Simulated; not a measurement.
## Cr2HgS4: parallel and opposed starts

Wanted: the moments of Cr2HgS4 and the energy of each order that was tried.

Main program and level: unnamed code; PBE with U = 3.5 eV on Cr d; plane-wave spin-polarised DFT, collinear, default PAW files, self-consistent single point.

## Step 1: The structure

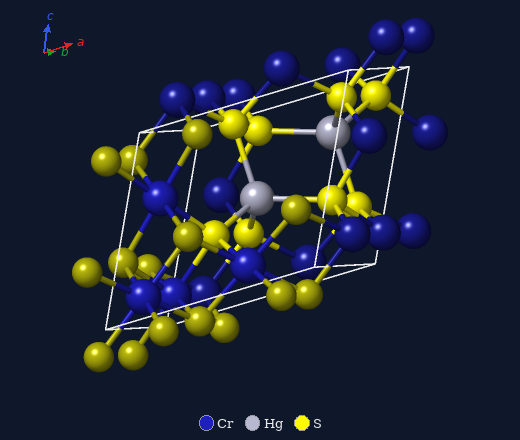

The cell as given, slightly off an axis (chromium blue, mercury light grey, sulfur yellow). Some periodic images of atoms are drawn too.

## Step 2: Order 1, typed as ferro ++++

The first start has every moment pointing the same way.

File input.yaml:

```yaml
crystal:
  lattice:
    - [0.0, 5.15024556, 5.15024556]
    - [5.15024556, 0.0, 5.15024556]
    - [5.15024556, 5.15024556, 0.0]
  atoms:
    - { symbol: Cr, position: [0.125, 0.125, 0.125], spin: 3.0 }
    - { symbol: Cr, position: [0.625, 0.125, 0.125], spin: 3.0 }
    - { symbol: Cr, position: [0.125, 0.125, 0.625], spin: 3.0 }
    - { symbol: Cr, position: [0.125, 0.625, 0.125], spin: 3.0 }
    - { symbol: Hg, position: [0.5, 0.5, 0.5] }
    - { symbol: Hg, position: [0.75, 0.75, 0.75] }
    - { symbol: S, position: [0.89092551, 0.32722347, 0.89092551] }
    - { symbol: S, position: [0.35907449, 0.35907449, 0.92277653] }
    - { symbol: S, position: [0.35907449, 0.35907449, 0.35907449] }
    - { symbol: S, position: [0.92277653, 0.35907449, 0.35907449] }
    - { symbol: S, position: [0.89092551, 0.89092551, 0.89092551] }
    - { symbol: S, position: [0.32722347, 0.89092551, 0.89092551] }
    - { symbol: S, position: [0.35907449, 0.92277653, 0.35907449] }
    - { symbol: S, position: [0.89092551, 0.89092551, 0.32722347] }
magnetization:
  spin_polarized: true
kpoints:
  mp_grid: { grid: [6, 6, 6] }
hamiltonian:
  xc: pbe
  hubbard: { sites: [{ species: Cr, l: d, u_eff: 3.5 }] }
scf:
  occupations: { method: fermi_dirac, width: 0.1 }
checkpoint:
  write: ground.run
  compress: false
  write_wavefunctions: false
  write_every: 100000
```

Run with:

```bash
dft run input.yaml --threads 4 --pin off --max-ram 15360MiB --backend cpu --events-out ev --progress --plain --runs-dir out
```

Numbers of over 12 decimals in the logs are rounded to 6 here.

Log:

```text
Cr: projections on atomic orbitals take those of the free atom [Ne] 3s2 3p6 3d5 4s1, of charge +0.00 (hamiltonian.pseudopotentials.projection_atoms); the dataset's partial waves leave at most 7.0e-7 of an orbital's norm unspanned inside its sphere
Hg: projections on atomic orbitals take those of the free atom [Kr 4d10 4f14] 5s2 5p6 5d10 6s2, of charge +0.00 (hamiltonian.pseudopotentials.projection_atoms); the dataset's partial waves leave at most 1.0e-4 of an orbital's norm unspanned inside its sphere
S: projections on atomic orbitals take those of the free atom [Ne] 3s2 3p4, of charge +0.00 (hamiltonian.pseudopotentials.projection_atoms); the dataset's partial waves leave at most 1.6e-7 of an orbital's norm unspanned inside its sphere
Engine: dft, aarch64-unknown-linux-gnu
Pseudopotentials: kind: paw
Pseudopotential: Cr, paw, valence charge 14, recommended cutoff 420 eV (normal), Cr.paw
Pseudopotential: Hg, paw, valence charge 20, recommended cutoff 420 eV (normal), Hg.paw
Pseudopotential: S, paw, valence charge 6, recommended cutoff 420 eV (normal), S.paw
Functional definition: PBE
  parameter kappa = 0.804
  parameter beta = 0.066725
  exchange = pbe_x(kappa = kappa, mu = beta*pi^2/3)
  correlation = pbe_c(beta = beta)
Crystal: 14 atoms, lattice volume = 273.221 Å³
Basis set: ecut = 420 eV, 5329 PW (Γ)
Bands: 94, of which v1, the nominal top of the filled ones, is band 72 counted from 1 (71 counted from 0)
Symmetry: 48 space group operations
Space group: Fd-3m (ITA 227), of the structure as read, at distance tolerance 6.5e-5 Å
Magnetic group: BNS 227.128 (UNI 1630), of the structure as read, at distance tolerance 6.5e-5 Å
k-points: 16 of 216
Non-local potential: Cr, projectors of the file, l = 0: 3, l = 1: 2, l = 2: 3, l = 3: 1
Non-local potential: Hg, projectors of the file, l = 0: 3, l = 1: 2, l = 2: 2, l = 3: 1
Non-local potential: S, projectors of the file, l = 0: 2, l = 1: 2, l = 2: 2
PAW form: soft (Blöchl's): semilocal exchange-correlation on the pseudo side does not see the compensation charge
PAW one-centre angular grid: Cr, 590 points (default); XC on 64 Gauss nodes
PAW one-centre angular grid: Hg, 590 points (default); XC on 64 Gauss nodes
PAW one-centre angular grid: S, 110 points (default); XC on 64 Gauss nodes
Initial density: superposition of atomic densities (chi_scale 0.1, normalization cell, long waves kept (reshape's long-wave potential 0.13 eV rms))
Starting moments: Σ|m| = 12 μB on 4 of 14 sites
Initial wavefunctions: pseudopotential atomic-orbital guess
Functional: x = pbe(κ = 0.804, μ = 0.219515), c = pbe(β = 0.066725)
SCF iter   1: F=—  HF=-48360.704390 eV  |F-HF|=—  |Δ(HF+E_count)|=         —  Δρ=4.64e-2 (↑4.64e-2 ↓4.36e-2)  dr2=4.35e1  dr2_m=8.64e-1  M=12.037 μB ∫|m|=15.151 μB  β_m=1.00  ethr=3.10e-3  ⟨swp⟩=6.6  Hψ=11761  notcnv=0  defer=12
preconditioner: auto → Resta (q_TF=auto, 2.452 Å⁻¹)  ε∞=7.7  [insulator: Δε(μ)=0.247 eV  Ē_g=8.511 eV  σ=0.100 eV  W_gap=0.52  n_scr=64 (ndim 8)  ℏωp=22.0 eV  f_vac=0.007  D(μ)=1.25/eV (n_scr^D=0)  ε∞_Penn≈7.7]
spin=Collinear: Resta preconditioning applied to the charge; magnetization (m = ρ↑ − ρ↓) channel mixes plain (no charge-response kernel on spin).
SCF iter   2: F=—  HF=-48356.627942 eV  |F-HF|=—  |Δ(HF+E_count)|=    4.08e0  Δρ=2.40e-2 (↑1.95e-2 ↓2.40e-2)  dr2=1.40e1  dr2_m=5.44e-2  M=12.003 μB ∫|m|=15.888 μB  β_m=1.00  ethr=3.10e-3  ⟨swp⟩=3.0  Hψ=5794  notcnv=0  defer=236
SCF iter   3: F=—  HF=-48354.055087 eV  |F-HF|=—  |Δ(HF+E_count)|=    2.57e0  Δρ=1.05e-2 (↑1.05e-2 ↓8.70e-3)  dr2=2.04e0  dr2_m=3.18e-2  M=12.002 μB ∫|m|=16.239 μB  β_m=1.00  ethr=3.10e-3  ⟨swp⟩=3.2  Hψ=5379  notcnv=0  defer=264
SCF iter   4: F=—  HF=-48353.964669 eV  |F-HF|=—  |Δ(HF+E_count)|=   9.04e-2  Δρ=8.27e-3 (↑8.27e-3 ↓5.05e-3)  dr2=4.61e-1  dr2_m=2.00e-2  M=11.999 μB ∫|m|=15.944 μB  β_m=0.30  ethr=1.42e-3  ⟨swp⟩=3.2  Hψ=5023  notcnv=0  defer=268
SCF iter   5: F=—  HF=-48354.184111 eV  |F-HF|=—  |Δ(HF+E_count)|=   2.19e-1  Δρ=5.98e-3 (↑5.98e-3 ↓3.55e-3)  dr2=2.83e-1  dr2_m=1.25e-2  M=11.999 μB ∫|m|=15.851 μB  β_m=0.30  ethr=3.20e-4  ⟨swp⟩=1.9  Hψ=3694  notcnv=0  defer=262
SCF iter   6: F=—  HF=-48354.286802 eV  |F-HF|=—  |Δ(HF+E_count)|=   1.03e-1  Δρ=2.26e-3 (↑2.26e-3 ↓2.26e-3)  dr2=5.32e-2  dr2_m=1.20e-3  M=12.000 μB ∫|m|=15.909 μB  β_m=1.00  ethr=1.96e-4  ⟨swp⟩=2.4  Hψ=4495  notcnv=0  defer=262
SCF iter   7: F=—  HF=-48354.354483 eV  |F-HF|=—  |Δ(HF+E_count)|=   6.77e-2  Δρ=1.79e-3 (↑1.79e-3 ↓1.05e-3)  dr2=1.16e-2  dr2_m=3.01e-3  M=12.000 μB ∫|m|=15.728 μB  β_m=0.30  ethr=3.70e-5  ⟨swp⟩=2.0  Hψ=4187  notcnv=0  defer=266
SCF iter   8: F=—  HF=-48354.399165 eV  |F-HF|=—  |Δ(HF+E_count)|=   4.47e-2  Δρ=1.31e-3 (↑1.31e-3 ↓9.17e-4)  dr2=1.98e-3  dr2_m=2.82e-3  M=12.000 μB ∫|m|=15.660 μB  β_m=0.30  ethr=8.02e-6  ⟨swp⟩=2.0  Hψ=4855  notcnv=0  defer=266
Mixer restart at iter 8: flushing history
spin-set hold released at iteration 8 (site moments contracting): the magnetisation degrees of freedom join the quasi-Newton model from the next iteration; the mixer history was flushed
SCF iter   9: F=—  HF=-48354.424170 eV  |F-HF|=—  |Δ(HF+E_count)|=   2.50e-2  Δρ=1.47e-3 (↑1.47e-3 ↓8.56e-4)  dr2=2.45e-3  dr2_m=3.23e-3  M=11.999 μB ∫|m|=15.590 μB  β_m=0.61  ethr=1.37e-6  ⟨swp⟩=2.0  Hψ=3672  notcnv=0  defer=266
SCF iter  10: F=—  HF=-48354.463159 eV  |F-HF|=—  |Δ(HF+E_count)|=   3.90e-2  Δρ=9.58e-4 (↑4.29e-4 ↓9.58e-4)  dr2=1.96e-3  dr2_m=8.03e-4  M=11.999 μB ∫|m|=15.350 μB  β_m=0.67  ethr=1.37e-6  ⟨swp⟩=2.6  Hψ=5730  notcnv=0  defer=266
SCF iter  11: F=—  HF=-48354.465129 eV  |F-HF|=—  |Δ(HF+E_count)|=   1.97e-3  Δρ=1.17e-3 (↑1.17e-3 ↓3.04e-4)  dr2=2.65e-3  dr2_m=1.31e-3  M=11.999 μB ∫|m|=15.261 μB  β_m=0.78  ethr=1.36e-6  ⟨swp⟩=2.0  Hψ=5074  notcnv=0  defer=266
SCF iter  12: F=—  HF=-48354.466101 eV  |F-HF|=—  |Δ(HF+E_count)|=   9.72e-4  Δρ=1.40e-4 (↑9.79e-5 ↓1.40e-4)  dr2=2.06e-4  dr2_m=3.57e-6  M=11.999 μB ∫|m|=15.179 μB  β_m=0.80  ethr=1.36e-6  ⟨swp⟩=2.0  Hψ=4969  notcnv=0  defer=266
SCF iter  13: F=—  HF=-48354.466088 eV  |F-HF|=—  |Δ(HF+E_count)|=   1.23e-5  Δρ=2.07e-5 (↑1.84e-5 ↓2.07e-5)  dr2=5.07e-6  dr2_m=1.73e-7  M=11.999 μB ∫|m|=15.165 μB  β_m=0.80  ethr=1.43e-7  ⟨swp⟩=1.7  Hψ=3450  notcnv=0  defer=266
SCF iter  14: F=—  HF=-48354.466088 eV  |F-HF|=—  |Δ(HF+E_count)|=   3.83e-8  Δρ=1.11e-5 (↑1.11e-5 ↓4.89e-6)  dr2=5.27e-7  dr2_m=4.15e-8  M=11.999 μB ∫|m|=15.162 μB  β_m=0.90  ethr=3.52e-9  ⟨swp⟩=2.1  Hψ=4366  notcnv=0  defer=266
iter 15 met the thresholds in force, and the SCF goes on: an eigenvalue changes by 0.69 meV, over its tolerance of 0.50 meV (output.eigenvalues, Limitations)
SCF iter  15: F=-48354.466088 eV  HF=-48354.466088 eV  |F-HF|=5.12e-8  |Δ(HF+E_count)|=   4.92e-8  Δρ=4.12e-6 (↑4.12e-6 ↓1.78e-6)  dr2=7.12e-8  dr2_m=5.80e-9  M=11.999 μB ∫|m|=15.162 μB  β_m=0.95  ethr=6.94e-11  ⟨swp⟩=1.5  Hψ=6869  notcnv=0
SCF iter  16: F=-48354.466088 eV  HF=-48354.466088 eV  |F-HF|=2.26e-9  |Δ(HF+E_count)|=   3.40e-9  Δρ=4.73e-7 (↑4.73e-7 ↓4.39e-7)  dr2=3.29e-9  dr2_m=8.55e-11  M=11.999 μB ∫|m|=15.162 μB  ethr=4.94e-11  ⟨swp⟩=1.0  Hψ=7946  notcnv=0
SCF 1 converged in 16 iterations: F = -48354.466088 eV  dr2 = 3.29e-9
  greatest PAW one-centre occupation: 1.000 electrons in one spin orbital (limit 2), on the Hg atom at site 5 (counted from 0), in its partial waves of l = 0
SCF converged after 16 iterations
an eigenvalue changed by more than its tolerance at an iteration that met the thresholds in force, so the SCF went on 1 time: the last check found none over its tolerance
Magnetization: 11.9991 μB (77.9996 up, 66.0004 down)
Absolute magnetization: 15.1624 μB (∫|ρ↑−ρ↓|, with the PAW one-centre terms)
Spin contamination: 0.6528 ħ² per cell (⟨S²⟩ above its minimum at these occupations)
Per-site moments (μB) at R_I (Å): [(2.957290, 0.999165), (2.957290, 0.999165), (2.957290, 0.999165), (2.957290, 0.999165), (-0.00862124, 1.037127), (-0.00862124, 1.037127), (-0.150767, 0.999165), (-0.150767, 0.999165), (-0.150767, 0.999165), (-0.150767, 0.999165), (-0.150767, 0.999165), (-0.150767, 0.999165), (-0.150767, 0.999165), (-0.150767, 0.999165)]
Free energy (F): -48354.466088 eV
Harris-Foulkes:  -48354.466088 eV  (|F-HF|=2.26e-9)
Internal energy: -48354.461113 eV  (E = F + TS)
E sigma→0 (E₀):  -48354.463601 eV
Entropy (-TS):   -0.004976 eV (-0.355 meV/atom)
Fermi energy:    9.108877 eV
--- Per-component energies (eV) ---
  E_band       = -2046.946980
  E_kinetic    = 3427.296048
  E_local      = -15180.017885  (includes V_loc(G=0)·N_el)
  E_nonlocal   = 698.458894
  E_hartree    = 6420.414077
  E_xc         = -1773.511995
  E_vxc        = -1932.646648  (∫ρ·V_xc dr)
  E_hubbard    = 7.505139  (on-site DFT+U / exact-exchange correction)
  E_vhub       = -17.609605  (the Hubbard potential's part of the band-sum identity)
  E_paw        = -29477.434237  (= ΣΔE_a)
  E_vpaw       = -1883.254406  (= ΣTr[D̂ρ^β])
  E_aug_tail   = 0.003575  (compensation charges beyond the density's cutoff)
  E_ewald      = -12477.174730
  E_smearing   = -0.004976  (= −TS)
  E_closure    = 0.000000  (closes the sum)
  Σ components = -48354.466088   (vs F -48354.466088, Δ=0.00e0)
Occupation matrices written to <dir>
```

It took 29 s on 4 threads of Arm Neoverse V1, shared host; peak memory 1.4 GiB.

Site moment by atom:

```csv
atom,site moment (μB)
Cr1,2.96
Cr2,2.96
Cr3,2.96
Cr4,2.96
Hg5,-0.01
Hg6,-0.01
S7,-0.15
S8,-0.15
S9,-0.15
S10,-0.15
S11,-0.15
S12,-0.15
S13,-0.15
S14,-0.15
```

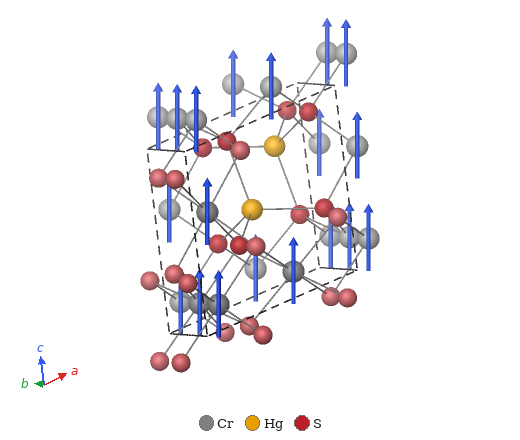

Site moment as arrows, the longest 2.96 μB. Up and down stand for the sign. Arrows give size and sign along the axis of quantisation, drawn up and down the page. Some periodic images of atoms are drawn too.

The run ends ferromagnetic, with moments up to 2.96 μB.

## Step 3: Start 2: antiferro ++−−

Opposed moments come next; the k mesh has the same density, so that energies compare.

To compare like with like, the orbital state of the lowest run so far is carried over.

File input.yaml:

```yaml
crystal:
  lattice:
    - [0.0, 5.15024556, 5.15024556]
    - [5.15024556, 0.0, 5.15024556]
    - [5.15024556, 5.15024556, 0.0]
  atoms:
    - { symbol: Cr, position: [0.125, 0.125, 0.125], spin: 3.0 }
    - { symbol: Cr, position: [0.625, 0.125, 0.125], spin: 3.0 }
    - { symbol: Cr, position: [0.125, 0.125, 0.625], spin: -3.0 }
    - { symbol: Cr, position: [0.125, 0.625, 0.125], spin: -3.0 }
    - { symbol: Hg, position: [0.5, 0.5, 0.5] }
    - { symbol: Hg, position: [0.75, 0.75, 0.75] }
    - { symbol: S, position: [0.89092551, 0.32722347, 0.89092551] }
    - { symbol: S, position: [0.35907449, 0.35907449, 0.92277653] }
    - { symbol: S, position: [0.35907449, 0.35907449, 0.35907449] }
    - { symbol: S, position: [0.92277653, 0.35907449, 0.35907449] }
    - { symbol: S, position: [0.89092551, 0.89092551, 0.89092551] }
    - { symbol: S, position: [0.32722347, 0.89092551, 0.89092551] }
    - { symbol: S, position: [0.35907449, 0.92277653, 0.35907449] }
    - { symbol: S, position: [0.89092551, 0.89092551, 0.32722347] }
magnetization:
  spin_polarized: true
kpoints:
  mp_grid: { grid: [6, 6, 6] }
hamiltonian:
  xc: pbe
  hubbard:
    occupation_matrices:
      a0_more:
        matrix:
          - [0.5205, 0.0019, 0.0019, 0.0, 0.0038]
          - [0.0019, 0.9849, -0.0021, 0.0033, 0.0021]
          - [0.0019, -0.0021, 0.9849, -0.0033, 0.0021]
          - [0.0, 0.0033, -0.0033, 0.5205, 0.0]
          - [0.0038, 0.0021, 0.0021, 0.0, 0.9849]
      a0_less:
        matrix:
          - [0.2517, -0.0037, -0.0037, 0.0, -0.0074]
          - [-0.0037, 0.0536, 0.0021, -0.0064, -0.0021]
          - [-0.0037, 0.0021, 0.0536, 0.0064, -0.0021]
          - [0.0, -0.0064, 0.0064, 0.2517, 0.0]
          - [-0.0074, -0.0021, -0.0021, 0.0, 0.0536]
      a1_more:
        matrix:
          - [0.5205, -0.0019, 0.0019, 0.0, -0.0038]
          - [-0.0019, 0.9849, 0.0021, -0.0033, 0.0021]
          - [0.0019, 0.0021, 0.9849, -0.0033, -0.0021]
          - [0.0, -0.0033, -0.0033, 0.5205, 0.0]
          - [-0.0038, 0.0021, -0.0021, 0.0, 0.9849]
      a1_less:
        matrix:
          - [0.2517, 0.0037, -0.0037, 0.0, 0.0074]
          - [0.0037, 0.0536, -0.0021, 0.0064, -0.0021]
          - [-0.0037, -0.0021, 0.0536, 0.0064, 0.0021]
          - [0.0, 0.0064, 0.0064, 0.2517, 0.0]
          - [0.0074, -0.0021, 0.0021, 0.0, 0.0536]
      a2_more:
        matrix:
          - [0.5205, -0.0019, -0.0019, 0.0, 0.0038]
          - [-0.0019, 0.9849, -0.0021, -0.0033, -0.0021]
          - [-0.0019, -0.0021, 0.9849, 0.0033, -0.0021]
          - [0.0, -0.0033, 0.0033, 0.5205, 0.0]
          - [0.0038, -0.0021, -0.0021, 0.0, 0.9849]
      a2_less:
        matrix:
          - [0.2517, 0.0037, 0.0037, 0.0, -0.0074]
          - [0.0037, 0.0536, 0.0021, 0.0064, 0.0021]
          - [0.0037, 0.0021, 0.0536, -0.0064, 0.0021]
          - [0.0, 0.0064, -0.0064, 0.2517, 0.0]
          - [-0.0074, 0.0021, 0.0021, 0.0, 0.0536]
      a3_more:
        matrix:
          - [0.5205, 0.0019, -0.0019, 0.0, -0.0038]
          - [0.0019, 0.9849, 0.0021, 0.0033, -0.0021]
          - [-0.0019, 0.0021, 0.9849, 0.0033, 0.0021]
          - [0.0, 0.0033, 0.0033, 0.5205, 0.0]
          - [-0.0038, -0.0021, 0.0021, 0.0, 0.9849]
      a3_less:
        matrix:
          - [0.2517, -0.0037, 0.0037, 0.0, 0.0074]
          - [-0.0037, 0.0536, -0.0021, -0.0064, 0.0021]
          - [0.0037, -0.0021, 0.0536, -0.0064, -0.0021]
          - [0.0, -0.0064, -0.0064, 0.2517, 0.0]
          - [0.0074, 0.0021, -0.0021, 0.0, 0.0536]
    sites:
      - { site: 0, l: d, u_eff: 3.5, starting_ns: [{ spin: up, occupation_matrix: a0_more }, { spin: down, occupation_matrix: a0_less }] }
      - { site: 1, l: d, u_eff: 3.5, starting_ns: [{ spin: up, occupation_matrix: a1_more }, { spin: down, occupation_matrix: a1_less }] }
      - { site: 2, l: d, u_eff: 3.5, starting_ns: [{ spin: up, occupation_matrix: a2_less }, { spin: down, occupation_matrix: a2_more }] }
      - { site: 3, l: d, u_eff: 3.5, starting_ns: [{ spin: up, occupation_matrix: a3_less }, { spin: down, occupation_matrix: a3_more }] }
scf:
  occupations: { method: fermi_dirac, width: 0.1 }
  lower_state_search: "off"
checkpoint:
  write: ground.run
  compress: false
  write_wavefunctions: false
  write_every: 100000
```

Log:

```text
Warning: crystal.symmetry: narrowed to the stabiliser of the occupation matrices — unitary ops 8 → 4, anti-unitary 8 → 4; lowered by the specified shells (site 0, l: d), (site 1, l: d), (site 2, l: d), (site 3, l: d); largest admitted image defect 4.4e-16, smallest excluded 9.1e-6 — at a rounding scale rather than a splitting's, so precision (not physics) most likely lowered the group: (i) a fixed point transcribed at too few decimals — re-emit the block at full precision (to 7 decimals or more, rounded to nearest) from a symmetrised source (a converged report's `n_mat` / `n_mat_spinor`) (of a frozen-density pass: [rest of the remark cut]
[...]
Crystal: 14 atoms, lattice volume = 273.221 Å³
Basis set: ecut = 420 eV, 5329 PW (Γ)
Bands: 94, of which v1, the nominal top of the filled ones, is band 72 counted from 1 (71 counted from 0)
Symmetry: 4 space group operations
k-points: 68 of 216
[...]
Starting moments: Σ|m| = 12 μB on 4 of 14 sites
[...]
SCF iter   1: F=—  HF=-48362.556106 eV  |F-HF|=—  |Δ(HF+E_count)|=         —  Δρ=4.92e-2 (↑4.92e-2 ↓4.92e-2)  dr2=4.17e1  dr2_m=1.13e0  M=0.000 μB ∫|m|=13.495 μB  β_m=1.00  ethr=3.10e-3  ⟨swp⟩=5.8  Hψ=49593  notcnv=0  defer=164
[...]
SCF iter  18: F=-48354.215020 eV  HF=-48354.215020 eV  |F-HF|=1.48e-9  |Δ(HF+E_count)|=   4.59e-8  Δρ=6.78e-7 (↑6.78e-7 ↓6.74e-7)  dr2=2.21e-9  dr2_m=6.08e-10  M=0.000 μB ∫|m|=14.346 μB  ethr=6.94e-11  ⟨swp⟩=1.6  Hψ=28802  notcnv=0
SCF 1 converged in 18 iterations: F = -48354.215020 eV  dr2 = 2.21e-9
[...]
SCF converged after 18 iterations
Magnetization: 0.0000 μB (72.0000 up, 72.0000 down)
Absolute magnetization: 14.3496 μB (∫|ρ↑−ρ↓|, with the PAW one-centre terms)
[...]
Per-site moments (μB) at R_I (Å): [(2.890639, 0.999165), (2.890639, 0.999165), (-2.890638, 0.999165), (-2.890638, 0.999165), (-9.35054058596598e-8, 1.037127), (-9.350540593822764e-8, 1.037127), (-0.046915, 0.999165), (-0.046915, 0.999165), (0.046915, 0.999165), (0.046915, 0.999165), (0.046915, 0.999165), (0.046915, 0.999165), (-0.046915, 0.999165), (-0.046915, 0.999165)]
Free energy (F): -48354.215020 eV
[...]
Internal energy: -48354.212784 eV  (E = F + TS)
E sigma→0 (E₀):  -48354.213902 eV
Entropy (-TS):   -0.002235 eV (-0.160 meV/atom)
Fermi energy:    9.151470 eV
[...]
--- Specified on-site occupations, and those of the state reported ---
  electrons in the specified blocks: 18.6396 specified, 18.6137 found
  site 3 (l=d) ↓: largest change of an orbital's occupation 0.0312; electrons 3.9957 specified, 3.9604 found; spectral distance 0.0315
[...]
site 0 (l=d) ↑: largest change of an orbital's occupation 0.0312; electrons 3.9957 specified, 3.9604 found; spectral distance 0.0315
[...]
Occupation matrices written to <dir>
```

It took 1.9 min on 4 threads; peak memory 3 GiB; 7.6 min of CPU time.

Site moment by atom:

```csv
atom,site moment (μB)
Cr1,2.89
Cr2,2.89
Cr3,-2.89
Cr4,-2.89
Hg5,0.00
Hg6,0.00
S7,-0.05
S8,-0.05
S9,0.05
S10,0.05
S11,0.05
S12,0.05
S13,-0.05
S14,-0.05
```

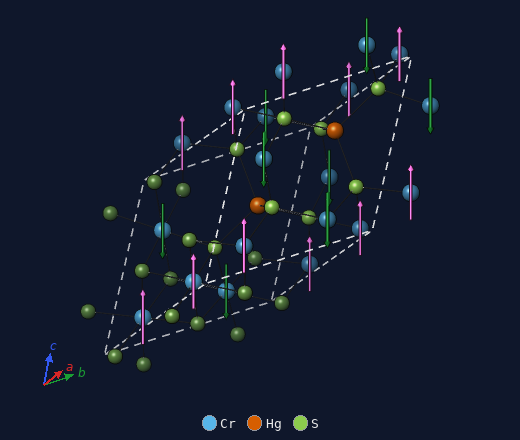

Site moment as arrows, the longest 2.89 μB. Up and down stand for the sign. Arrows give size and sign along the axis of quantisation, drawn up and down the page. The two directions have two colours. Some periodic images of atoms are drawn too.

The run ends antiferromagnetic, with moments up to 2.89 μB, 17.9 meV an atom above the first run in free energy.

(Continued in part 2 of 2.)

[Logs and program files are shortened in this print: banners, set-up blocks, solver, clock and traceback lines can be left out without a mark of their own.]

[Logs are printed without paths, hosts, clocks, repeated set-up lines and the standing remarks that a program may print on its own settings, such as how far it seeks lower states.]

[Hosts, paths, dates, database ids (printed as entryN), source tags and the programs' standing remarks are cut or masked in the printed files.]

[Where a cell is said to come from a database of computed structures, the database is the Materials Project.]
